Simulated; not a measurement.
# Lattice dynamics of EuSe (Fm-3m)

Aim: the vibrations of EuSe (Fm-3m), their spectra, and whether the structure is stable.

Calculated with an electronic-structure code; DFT PBEsol+U, scalar-relativistic, plane waves, PAW.

### 1. The structure

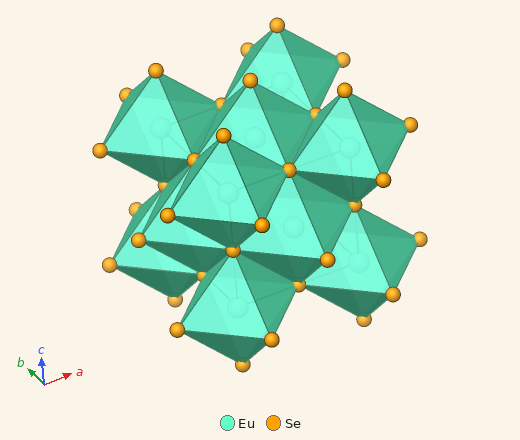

The cell as given, from a free direction (europium green, selenium orange). This picture shows the conventional cell, with its axes. Some periodic images of atoms are drawn too.

### 2. Response at finite wavevector

Stability and thermal properties need the whole zone. Linear response on a 2×2×2 q mesh gives force constants as far as a supercell of that size would, and the tensors from the zone-centre run are typed in so that the long-range dipole term is interpolated apart.

File input.yaml:

```yaml
crystal:
  lattice:
    - [0.0, 3.0526493579, 3.0526493579]
    - [3.0526493579, 0.0, 3.0526493579]
    - [3.0526493579, 3.0526493579, 0.0]
  atoms:
    - { symbol: Eu, position: [0.0, 0.0, 0.0], spin: 7.56 }
    - { symbol: Se, position: [0.5, 0.5, 0.5] }
kpoints:
  mp_grid: { grid: [8, 8, 8] }
hamiltonian:
  xc: pbesol
  hubbard: { sites: [{ species: Eu, l: f, u_eff: 6.0 }] }
scf:
  occupations: { method: gaussian, width: 0.02 }
  convergence: { dr2_threshold: 1.0e-10 }
output:
  eigenvalues: true
  populations: true
magnetization:
  spin_polarized: true
phonons:
  method: dfpt
  qmesh: [2, 2, 2]
  temperatures: { t_max: 1000, t_step: 50 }
  qpath:
    path:
      - [[0.0, 0.0, 0.0], [0.5, 0.0, 0.5], [0.625, 0.25, 0.625]]
      - [[0.375, 0.375, 0.75], [0.0, 0.0, 0.0], [0.5, 0.5, 0.5], [0.5, 0.25, 0.75], [0.5, 0.0, 0.5]]
    npoints: 10
  non_analytic_term:
    high_frequency_dielectric_tensor: [[7.4441, 0.0, 0.0], [0.0, 7.4441, 0.0], [0.0, 0.0, 7.4441]]
    born_effective_charges:
      - { species: Eu, tensor: [[2.5944, 0.0, 0.0], [0.0, 2.5944, 0.0], [0.0, 0.0, 2.5944]] }
      - { species: Se, tensor: [[-2.5944, 0.0, 0.0], [0.0, -2.5944, 0.0], [0.0, 0.0, -2.5944]] }
    source: "zone-centre run at this cell"
```

Run with:

```console
$ dft run input.yaml --threads 8 --pin off --max-ram 14336MiB --backend cpu --events-out ev --progress --plain --runs-dir out
```

Numbers of over 12 decimals in the logs are rounded to 6 here.

Log:

```text
Eu: projections on atomic orbitals take those of the free atom [Kr 4d10] 4f7 5s2 5p6 5d0 6s2, of charge +0.00 (hamiltonian.pseudopotentials.projection_atoms); the dataset's partial waves leave at most 1.0e-3 of an orbital's norm unspanned inside its sphere
Se: projections on atomic orbitals take those of the free atom [Ar] 3d10 4s2 4p4, of charge +0.00 (hamiltonian.pseudopotentials.projection_atoms); the dataset's partial waves leave at most 2.3e-6 of an orbital's norm unspanned inside its sphere
Engine: dft, aarch64-unknown-linux-gnu
Pseudopotentials: kind: paw
Pseudopotential: Eu, paw, valence charge 17, recommended cutoff 420 eV (normal), Eu.paw
Pseudopotential: Se, paw, valence charge 16, recommended cutoff 420 eV (normal), Se.paw
Functional definition: PBEsol
  exchange = pbesol_x
  correlation = pbesol_c
Crystal: 2 atoms, lattice volume = 56.893 Å³
Basis set: ecut = 420 eV, 1139 PW (Γ), exchange–correlation on 60×60×60 points (8 copies of the dense FFT grid, shifted against one another)
Bands: 27, of which v1, the nominal top of the filled ones, is band 17 counted from 1 (16 counted from 0)
Symmetry: 48 space group operations
Space group: Fm-3m (ITA 225), of the structure as read, at distance tolerance 3.8e-5 Å
Magnetic group: BNS 225.116 (UNI 1618), of the structure as read, at distance tolerance 3.8e-5 Å
k-points: 29 of 512
Non-local potential: Eu, projectors of the file, l = 0: 3, l = 1: 2, l = 2: 2, l = 3: 3
Non-local potential: Se, projectors of the file, l = 0: 2, l = 1: 2, l = 2: 3, l = 3: 1
PAW form: soft (Blöchl's): semilocal exchange-correlation on the pseudo side does not see the compensation charge
PAW frozen core: Eu, regenerated for the run's functional, and the local potential with it (the file was generated under x = pbe(κ = 0.804, μ = 0.219515), c = pbe(β = 0.066725))
PAW frozen core: Se, regenerated for the run's functional, and the local potential with it (the file was generated under x = pbe(κ = 0.804, μ = 0.219515), c = pbe(β = 0.066725))
PAW one-centre angular grid: Eu, 590 points (default); XC on 64 Gauss nodes
PAW one-centre angular grid: Se, 590 points (default); XC on 64 Gauss nodes
Initial density: superposition of atomic densities (chi_scale 0.1, normalization cell)
Initial wavefunctions: pseudopotential atomic-orbital guess
Functional: x = pbesol(κ = 0.804, μ = 0.123457), c = pbesol(β = 0.046)
Initial density: handed on by an earlier stage of this run
SCF 1 converged in 8 iterations: F = -14092.493673 eV  dr2 = 6.60e-12
  greatest PAW one-centre occupation: 1.000 electrons in one spin orbital (limit 2), on the Eu atom at site 0 (counted from 0), in its partial waves of l = 0
a single point of the input's cell can leave the moments in the input for a lower state (scf.lower_state_search): this run first made a single point of its cell. This run's own SCFs start from the density of the state that the single point found, with the moments in the input. The single point stayed on the moments in the input.
Bands: 25, of which v1, the nominal top of the filled ones, is band 17 counted from 1 (16 counted from 0)
k-points: 59 of 512 (irreducible under 8 space group operations, time reversal used)
Initial density: read from a saved state, or passed on in memory by an earlier SCF of this step, an earlier step, the calling program or the single point that the run made first
Stability of the state it starts from, as read at its close in the collinear treatment: not read negative (Ritz values of 1 − χ₀K, real part plus size of imaginary part, from 0.80 to 1.2, by its mixing steps under the symmetry group of the SCF that read it); nothing settles its magnetic order
Starting moments: Σ|m| = 7.56 μB on 1 of 2 sites; this step starts from the density that it was given
iter 1 solved again at ethr=2.14e-8 eV; its pass at ethr=3.10e-3 eV (dr2=7.07e-6 eV) is discarded
SCF iter   1: F=—  HF=-14092.493673 eV  |F-HF|=—  |Δ(HF+E_count)|=         —  Δρ=3.96e-7 (↑3.96e-7 ↓1.29e-7)  dr2=1.21e-10  dr2_m=2.28e-11  M=7.000 μB ∫|m|=7.142 μB  β_m=0.30  ethr=2.14e-8  ⟨swp⟩=3.9  Hψ=22819  notcnv=0
eigensolver tolerance schedule: the retry pair's looser diagonalisation over-reported the residual by 58680.90 of it (diagonalisation noise at 0.68 of the residual, at the tolerance the schedule requests for it); recorded, not acted on — ethr = c·dr2/N_el stays at c = 1.0e-1
preconditioner: auto → none  [insulator: Δε(μ)=0.468 eV  Ē_g=13.655 eV  σ=0.020 eV  W_gap=1.00  n_scr=14 (ndim 8)  ℏωp=22.6 eV  f_vac=0.013  D(μ)=0.00/eV (n_scr^D=0)  ε∞_Penn≈3.7]
SCF iter   2: F=—  HF=-14092.493673 eV  |F-HF|=—  |Δ(HF+E_count)|=   3.32e-7  Δρ=1.53e-7 (↑1.53e-7 ↓1.26e-7)  dr2=3.51e-11  dr2_m=4.90e-12  M=7.000 μB ∫|m|=7.142 μB  β_m=0.26  ethr=1.00e-12  ⟨swp⟩=6.0  Hψ=19003  notcnv=0
SCF iter   3: F=-14092.493673 eV  HF=-14092.493673 eV  |F-HF|=3.64e-12  |Δ(HF+E_count)|=  1.09e-11  Δρ=9.58e-8 (↑8.67e-8 ↓9.58e-8)  dr2=8.49e-12  dr2_m=2.88e-12  M=7.000 μB ∫|m|=7.142 μB  ethr=1.00e-12  ⟨swp⟩=4.8  Hψ=12468  notcnv=0
SCF 2 converged in 3 iterations: F = -14092.493673 eV  dr2 = 8.49e-12
NSCF: frozen V_eff on 29 k-points
NSCF: frozen V_eff on 29 k-points
DFPT response loops at q = (0, 0, 0) (fractional): preconditioner auto → none (the input reference at scf.mixing.eps_inf says where Resta's filter doesn't serve); β = 0.30; Anderson in place of MSR1
NSCF: frozen V_eff on 130 k-points
DFPT response loops at q = (0, 0, -0.5) (fractional): preconditioner auto → Resta (q_TF=auto, 2.492 Å⁻¹)  ε∞=11.3 (no band partly filled); β = 1.00, the filter's whole step (`scf.mixing.beta` (0.30) is not read by the response loops at its default; to damp them type it under 1.00, their step now; it binds the ground state too); Anderson in place of MSR1
NSCF: frozen V_eff on 118 k-points
DFPT response loops at q = (0, -0.5, -0.5) (fractional): mixed as the last ones told, above
SCF converged after 3 iterations
Magnetization: 7.0000 μB (20.0000 up, 13.0000 down)
Absolute magnetization: 7.1371 μB (∫|ρ↑−ρ↓|, with the PAW one-centre terms)
Spin contamination: 0.0093 ħ² per cell (⟨S²⟩ above its minimum at these occupations)
Per-site moments (μB) at R_I (Å): [(6.876562, 1.259218), (-0.065930, 1.259218)]
Free energy (F): -14092.493673 eV
Harris-Foulkes:  -14092.493673 eV  (|F-HF|=3.64e-12)
Internal energy: -14092.493673 eV  (E = F + TS)
E sigma→0 (E₀):  -14092.493673 eV
Fermi energy:    10.006267 eV
--- Per-component energies (eV) ---
  E_band       = -373.199792
  E_kinetic    = 471.202947
  E_local      = -4340.059865  (includes V_loc(G=0)·N_el)
  E_nonlocal   = -110.546719
  E_hartree    = 1969.441787
  E_xc         = -279.730049
  E_vxc        = -301.134015  (∫ρ·V_xc dr)
  E_hubbard    = 0.124315  (on-site DFT+U / exact-exchange correction)
  E_vhub       = -20.703782  (the Hubbard potential's part of the band-sum identity)
  E_paw        = -8158.717748  (= ΣΔE_a)
  E_vpaw       = -10.841472  (= ΣTr[D̂ρ^β])
  E_aug_tail   = -0.000597  (compensation charges beyond the density's cutoff)
  E_ewald      = -3645.803025
  E_core_change = 1.595282  (= ΣΔE_core)
  E_smearing   = -0.000000  (= −TS)
  E_closure    = 0.000000  (closes the sum)
  Σ components = -14092.493673   (vs F -14092.493673, Δ=0.00e0)
--- Band table (eV; the first three rows and the last of 118) ---
  k-point 0 ↑: bands = [... 13 lower, 8.3601, 8.5451, 8.5451, 8.5451, 9.7723, 9.7723, 9.7723, 11.6606, ... 4 higher]
  k-point 1 ↑: bands = [... 13 lower, 8.3719, 8.5236, 8.5236, 8.5459, 9.2161, 9.4345, 9.4345, 12.0433, ... 4 higher]
  k-point 2 ↑: bands = [... 13 lower, 8.3957, 8.4760, 8.4760, 8.5477, 8.7455, 8.9128, 8.9128, 12.3544, ... 4 higher]
  k-point 58 ↓: bands = [... 13 lower, 13.3923, 13.3923, 15.0847, 15.8027, 16.7945, 18.7545, 18.7545, 19.0324, ... 4 higher]
Occupation matrices written to <dir>
--- Phonons (Γ-DFPT): 2 representative perturbations + reference (Σ response iterations 18) ---
  ASR residual: 7.514e-5 → 0.000e0 eV/Å²; symmetrization residual: 1.961e-11 eV/Å²
  ASR residual per site (eV/Å²): 7.51e-5 5.52e-5
  Γ frequencies (cm⁻¹): 0.00 0.00 0.00 124.43 124.43 124.43
--- Phonons (arbitrary-q DFPT): 3 irreducible q on the 2×2×2 mesh ---
  q = [0.0000, 0.0000, 0.0000] (star 1, of the zone-centre solve; hermiticity 8.45e-13, symmetrization 6.63e-12): -0.00 -0.00 0.00 124.43 124.43 124.43
  q = [0.0000, 0.0000, -0.5000] (star 4, 2 solved perturbations in 150 linear systems a pass and spin channel, the states on 65 of 512 k-point pairs; hermiticity 1.55e-13, symmetrization 5.05e-12): 79.36 79.36 122.52 122.52 126.56 148.58
  q = [0.0000, -0.5000, -0.5000] (star 3, 4 solved perturbations in 154 linear systems a pass and spin channel, the states on 59 of 512 k-point pairs; hermiticity 6.27e-13, symmetrization 1.47e-12): 57.94 57.94 85.77 129.70 129.70 142.15
  sum rule: each row above includes the acoustic sum rule's correction from the zone centre's row sums; it moved no ω² by more than (0.44 cm⁻¹)²
  mesh force constants: q→R imaginary residual 3.19e-17; ASR residual 7.514e-5 → 0.000e0 eV/Å²; symmetrization residual 6.217e-15 eV/Å²
  interpolated dispersion: 63 rows × 6 modes
  density of states and harmonic sums: on the 18×18×18 q-mesh, interpolated from the force constants of a 2×2×2 supercell (with the dipole–dipole term of supplied tensors)
  largest difference from the sums on the solved wave vectors: F 8.17e-2 eV, S 1.14e-4 and C_V 3.22e-5 eV/K
  zero-point energy: 0.039368 eV/cell   skipped modes (ω ≤ 0): 3   left out of the sums: 8.57e-5 of the cell's modes: C_V's classical limit lies that fraction below 3 k_B per atom; for a crystal, a wire or a layer, F and S can be off by more, and a phonons.interpolated_qmesh denser along its periods is the remedy for the sampling
--- Löwdin populations: 2 sites ---
  site symbol       q [e]    m [muB]
     0     Eu     16.7438     7.0854
     1     Se     16.2287    -0.0911
  spilling = 0.000833 (of n_electrons = 33.000000)
```

The job ended after 48 s (8 threads of Arm Neoverse V1, shared host; peak memory 1.6 GiB).

Reading the cycles: dr2 is the Hartree energy of the density residual (eV), the measure of convergence; HF is the Harris–Foulkes estimate of the energy, which meets the free energy F at convergence.

This step gave:

* magnetization: 7 μB
* absolute magnetization: 7.137 μB
* site moments: 6.877, -0.06593 μB
* gap on the k-mesh: 0.4679 eV
* volume per atom: 28.45 Å³
* gap by spin: 0.4679, 1.926 eV
* sum-rule residual before enforcement: 7.51e-5 eV/Å²
* lowest frequency on the path: 0 cm⁻¹
* point group: m-3m
* highest frequency on the path or at a solved wavevector: 174.7 cm⁻¹
* mean frequency: 105.8 cm⁻¹
* Debye temperature (second moment): 206 K
* logarithmic mean frequency: 100.1 cm⁻¹
* highest optical mode at the zone centre (no LO-TO term): 124.4 cm⁻¹
* lowest optical zone-centre mode: 124.4 cm⁻¹
* lowest mode on the q mesh (acoustic modes at Γ apart): 57.94 cm⁻¹

Frequencies (cm⁻¹) solved at each irreducible wavevector; negative means imaginary. Frequencies by wavevector, by row:

```tsv
q in reciprocal lattice units	star	mode 1	mode 2	mode 3	mode 4	mode 5	mode 6
0 0 0	1	0	0	0	124.4	124.4	124.4
0 0 -0.5	4	79.4	79.4	122.5	122.5	126.6	148.6
0 -0.5 -0.5	3	57.9	57.9	85.8	129.7	129.7	142.2
```

Interpolated from a 2×2×2 q mesh, rough between the solved points, with the LO-TO term (at Γ the limit along the path; where Γ stands inside the path, tables give the limit on arrival). The phonon branches at the labelled points (cm⁻¹):

```tsv
point	branch 1	branch 2	branch 3	branch 4	branch 5	branch 6
Γ	0	0	0	124	124	175
X	58	58	86	130	130	142
U	67	82	89	126	132	142
jump to K	67	82	89	126	132	142
Γ	0	0	0	124	124	175
L	79	79	122	122	127	149
W	76	76	90	120	139	139
X	58	58	86	130	130	142
```

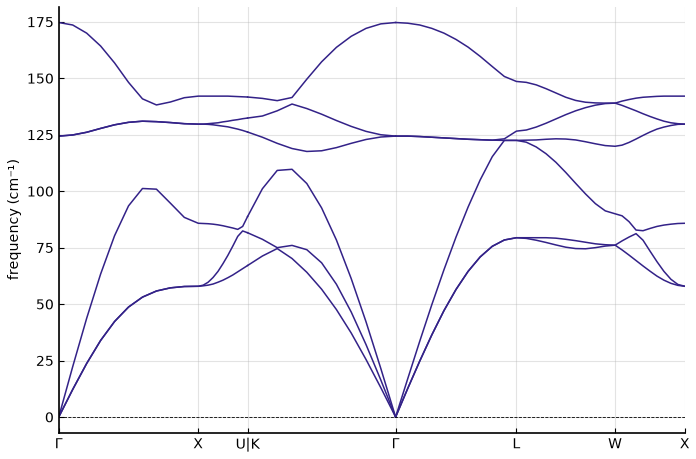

Phonon branches along the path.

The phonon density of states has structure finer than the step of the table below, so its rows give means over 10 cm⁻¹, whole bins alone (the curve runs from 1 to 175 cm⁻¹). Peaks (cm⁻¹: height): 77.0: 0.121, 99.0: 0.0513, 123.0: 0.162, 141.0: 0.157.

Tetrahedra on a 18×18×18 mesh, mean over bins of 2 cm-1. Interpolated from a 2×2×2 q mesh, rough between the solved points. Table of phonon density of states by wavenumber; means over each step:

```tsv
wavenumber (cm⁻¹)	phonon density of states (1/cm⁻¹/cell)
10	2.4e-4
20	0.00124
30	0.00318
40	0.00679
50	0.0147
60	0.0429
70	0.0750
80	0.0681
90	0.0245
100	0.0386
110	0.0204
120	0.0711
130	0.114
140	0.0754
150	0.0247
160	0.0130
170	0.00608
```

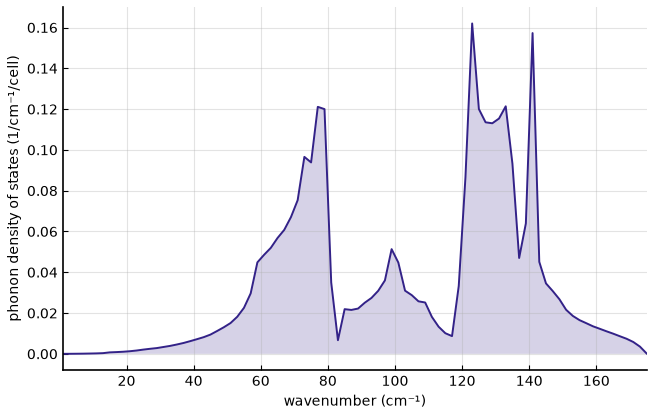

Phonon density of states, plotted against wavenumber.

The partial phonon density of states has structure finer than the step of the table below, so its rows give means over 20 cm⁻¹, whole bins alone (the curve runs from -10 to 190 cm⁻¹). Peaks (cm⁻¹: height): Eu 76.6: 0.0965, 99.2: 0.0359, 130.6: 0.0302; Se 124.3: 0.104, 140.6: 0.0829.

Phonopy on the run's constants, 17x17x17 mesh, Gaussian sigma 2.0 cm-1. Interpolated from a 2×2×2 q mesh, rough between the solved points. The partial phonon density of states by wavenumber; means over each step; values in 1/cm⁻¹/cell:

```tsv
wavenumber (cm⁻¹)	Eu	Se
0	2.2e-5	1.2e-5
20	0.00101	5.0e-4
40	0.00518	0.00222
60	0.0318	0.00999
80	0.0530	0.00832
100	0.0252	0.00634
120	0.0160	0.0526
140	0.0141	0.0591
160	0.00338	0.0102
```

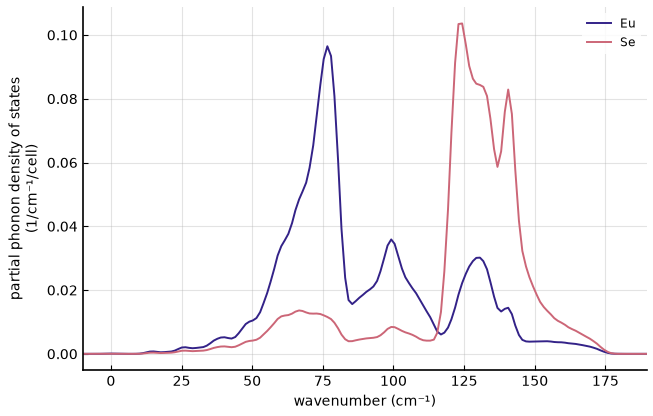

Partial phonon density of states, plotted against wavenumber.

Second derivatives of the energy by pair, one row for each kind of neighbour of each atom listed. Each entry sums the pair over the periodic images of the supercell that the q mesh stands for, and in a polar crystal it holds the long-range dipole part too. Force constants by pair, by row:

```tsv
atom	neighbour	distance (Å)	third of the trace (eV/Å²)	along the pair's line (eV/Å²)
Eu1	itself	0	4.738	–
Eu1	Se	3.053	-0.4911	-1.24
Eu1	Eu	4.317	-0.1977	-1.219
Eu1	Se	5.287	-0.0062	-0.0062
Eu1	Eu	6.105	-0.5927	-0.5927
Se2	itself	0	4.472	–
Se2	Eu	3.053	-0.4911	-1.24
Se2	Se	4.317	-0.1571	-0.6176
Se2	Eu	5.287	-0.0062	-0.0062
Se2	Se	6.105	-0.5709	-0.5709
```

Harmonic thermodynamic functions per atom, from the density of states. Interpolated from a 2×2×2 q mesh, rough between the solved points. Thermodynamic functions, by row:

```tsv
T (K)	F_vib (meV/atom)	S (J/mol-atom/K)	C_V (J/mol-atom/K)
0	19.68	0	0
50	18.65	6.592	12.47
100	12.1	18.27	20.42
200	-15.6	33.77	23.68
300	-55.97	43.53	24.37
400	-104.9	50.57	24.61
500	-160.3	56.08	24.73
600	-220.8	60.6	24.8
700	-285.6	64.42	24.83
800	-354.2	67.74	24.86
900	-425.9	70.67	24.88
1000	-500.6	73.29	24.89
```

Harmonic mean-square displacement, third of the trace. Interpolated from a 2×2×2 q mesh, rough between the solved points. Mean square displacements, by row:

```tsv
T (K)	Eu1 U_eq (Å²)	Se2 U_eq (Å²)
0	0.00139	0.00189
100	0.00303	0.00327
300	0.0084	0.00852
600	0.01667	0.01679
```

Symmetry leaves 3 wavevectors to solve. The lowest mode among them, the acoustic zeros apart, lies at q = (0, -0.5, -0.5) and is real, 57.9 cm⁻¹.

### 3. Outcome

* space group (within 0.01 Å): Fm-3m
* volume per atom: 28.4 Å³
* gap on the k-mesh: 0.468 eV
* highest optical mode at the zone centre (no LO-TO term): 124 cm⁻¹
* lowest optical zone-centre mode: 124 cm⁻¹
* lowest mode on the q mesh (acoustic modes at Γ apart): 57.9 cm⁻¹
* highest frequency on the path or at a solved wavevector: 175 cm⁻¹
* zero-point energy per atom: 19.7 meV
* heat capacity at 300 K: 24.4 J/(mol atoms K)
* vibrational entropy at 300 K: 43.5 J/(mol atoms K)
* Debye temperature (second moment): 206 K
* imaginary modes on the 2×2×2 q mesh: none
* net magnetic moment of the cell as run: 7 μB

In words: The structure is a minimum as far as tested: no mode is imaginary at the 3 irreducible wavevectors of the 2×2×2 mesh, and the softest away from the acoustic zeros lies at 58 cm⁻¹. Without the field, the optical modes at Γ form one degenerate level at 124 cm⁻¹. The ferromagnetic order comes from parallel starting moments and need not be the ground state. The q mesh stands for a supercell only 8.6 Å across, so branches between the solved wavevectors are rough. Spin-orbit coupling is left out, which can matter for the heavy elements here. These are harmonic frequencies at zero temperature: anharmonic shifts, linewidths and thermal expansion are left out.

[Logs are printed without paths, hosts, clocks, repeated set-up lines and the standing remarks that a program may print on its own settings, such as how far it seeks lower states.]

[Hosts, paths, dates, database ids (printed as entryN), source tags and the programs' standing remarks are cut or masked in the printed files.]
